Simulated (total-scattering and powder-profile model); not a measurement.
# TiBe₁₂: the same G(r) from short and from long data

TiBe₁₂ in the hexagonal space group P6/mmm, a = 4.229 Å and c = 7.329 Å (computed by DFT). G(r) was computed from the structure for X-rays, with the data cut at Q = 8, 12 and 20 Å⁻¹.

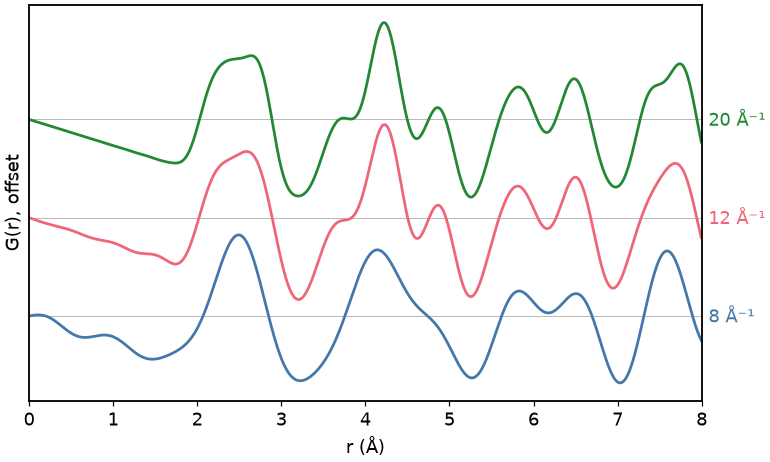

Two distances can be told apart only if they differ by about π/Q_max, which is 0.39 Å at 8 Å⁻¹ and 0.16 Å at 20 Å⁻¹. Thermal motion sets another limit: the pairs at the first distance alone give a peak about 0.34 Å wide, however far the data go. The cut also leaves ripples around every peak, with a period of about 2π/Q_max, 0.79 Å in the lowest curve. They are no distances, though they look like small peaks. The structure is taken as given: this run doesn't tell whether it is the form that the compound takes at room conditions.
